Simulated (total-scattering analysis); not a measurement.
# Simulated diffraction from glassy 80SiO₂–20Li₂O (mol %)

The sample is glassy 80SiO₂–20Li₂O (mol %) at 300 K, 600 atoms in a periodic box. The method: classical molecular dynamics, Morse and Coulomb pair potential with partial charges (Pedone, Malavasi, Menziani, Cormack and Segre, J. Phys. Chem. B 110, 11780 (2006)). The density is 3.43 g/cm³, the mean pressure 25.1 GPa. All curves are averages over 8.0 ps. How it was made: 600 atoms placed at random at 2.2 g/cm³, melted at 3500 K for 8 ps, cooled at 200 K/ps. So fast a quench leaves no time for crystals.

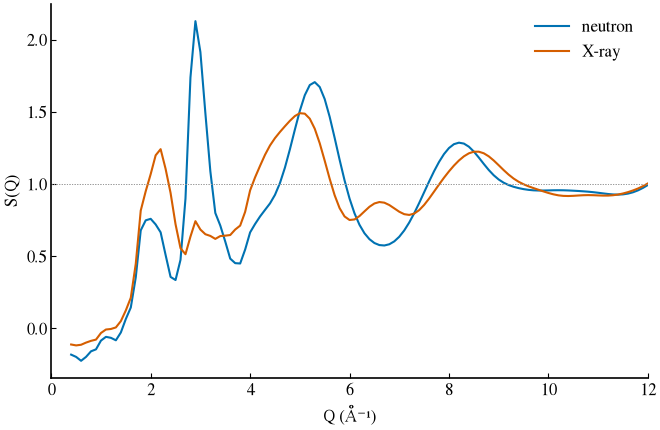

The X-ray curve is highest at Q = 5.04 Å⁻¹ (S ≈ 1.5), the neutron curve at 2.91 Å⁻¹ (S ≈ 2.1). The two differ because they weigh the pairs of atoms differently: Li–O counts for 5 % with X-rays (at Q = 0, by the numbers of electrons) and −10 % with neutrons, O–O for 29 % and 65 %. Li scatters neutrons with a negative length, so its pairs with other elements enter the neutron curve upside down. A peak at 2.18 Å⁻¹, the first clear one of the X-ray curve, means a repeat length of 2π/2.18 = 2.88 Å. S(Q) may fall below zero in this (Faber–Ziman) form, because a smooth part from the difference between the atoms, ⟨f²⟩ − ⟨f⟩², is taken off first.

The run (LAMMPS, dynamics of 19597 steps in all, Li82Si159O359, 600 atoms) took 53 s on 1 thread of Arm Neoverse V2, shared host.
